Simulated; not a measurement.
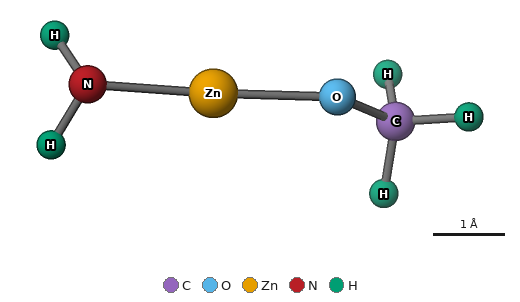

The input geometry (ball-and-stick view, seen at a tilt). Sticks mark near contacts.

CH5NOZn: single-point calculation

System: CH5NOZn, SMILES C[O][Zn][NH2].
Method: RKS r2SCAN/def2-SVPD.

Some settings of this run were made unusual or wrong on purpose. The geometry comes from this level: PBE0-D4/def2-TZVP.

**Input**
```yaml
crystal:
  periodic: [false, false, false]
  atoms:
    - {symbol: C, position_ang: [0.284240, 1.917008, 0.137099]}
    - {symbol: O, position_ang: [0.548212, 0.710748, 0.792967]}
    - {symbol: Zn, position_ang: [0.056255, -0.900115, 0.254107]}
    - {symbol: N, position_ang: [-0.326358, -2.637085, -0.079509]}
    - {symbol: H, position_ang: [0.726041, 1.962764, -0.868483]}
    - {symbol: H, position_ang: [0.718460, 2.737570, 0.720006]}
    - {symbol: H, position_ang: [-0.790919, 2.122685, 0.036377]}
    - {symbol: H, position_ang: [0.091110, -3.031151, -0.911583]}
    - {symbol: H, position_ang: [-1.307041, -2.882424, -0.080991]}
basis:
  gaussian: {orbitals: def2-SVPD, final_grid: {core_spheres: 1, valence_spheres: 1, degree: 1}}
hamiltonian: {xc: {name: r2SCAN}}
```

Hardware: 4 threads of AMD EPYC, 15 GiB of memory available, shared host.

Launch command:
```bash
dft run in.yaml --threads 4 --pin off --events-out ev --progress --plain --max-ram 10444MiB
```

**Output**
```
Functional definition: r2SCAN
  name "r2SCAN"
  cite "Furness, Kaplan, Ning, Perdew & Sun, J. Phys. Chem. Lett. 11, 8208 (2020) doi:10.1021/acs.jpclett.0c02405"
  cite "Furness, Kaplan, Ning, Perdew & Sun, J. Phys. Chem. Lett. 11, 9248 (2020) doi:10.1021/acs.jpclett.0c03077"
  parent r2scan
  parameter k0 = 0.174
  parameter k1 = 0.065
  parameter a1 = 4.9479
  exchange = r2scan_x(k0 = k0, k1 = k1, a1 = a1)
  correlation = r2scan_c
1228 factors; their error is unknown
mean field evaluation 1: about -53046.1844 eV, gradient 9.4e1 eV
mean field evaluation 2: about -52961.1350 eV, gradient 2.0e2 eV
mean field evaluation 4: about -53061.9672 eV, gradient 2.4e1 eV
mean field evaluation 8: about -53062.9746 eV, gradient 2.1e-1 eV
mean field evaluation 16: about -53148.1724 eV, gradient 2.4e2 eV
mean field evaluation 32: about -53341.1526 eV, gradient 1.8e0 eV
mean field evaluation 64: about -53340.2236 eV, gradient 1.9e1 eV
a density is far from that of the atoms, so the factors are made again for it
1646 factors; integrals over basis functions are off by at most 6.4e-4 eV
mean field evaluation 96: about -53062.9145 eV, gradient 6.4e-2 eV
mean field -53341.73093961 eV, -1960.2724557068 hartree, gradient 1.9e-5 eV, S^2 0.000000; 0 other end points of the search recorded, 0 dependent functions left out
reference -53341.73094350 eV, -1960.2724558497 hartree; 28, 28 occupied and 109, 109 virtual orbitals, 1646 factors
Total energy: -53341.73094350 eV, -1960.2724558497 hartree
```

**Outcome**

| quantity | value |
| --- | --- |
| outcome | converged |
| total energy | −53341.7309 eV |
| SCF solution under orbital rotations | stable |
| wall time | 6 s (CPU time 21 s) |
| peak memory | 0.42 GiB |

**What went wrong**

The input was spoiled on purpose: grid. The run converged all the same; its numbers are those of the faulty input and shouldn't be used.
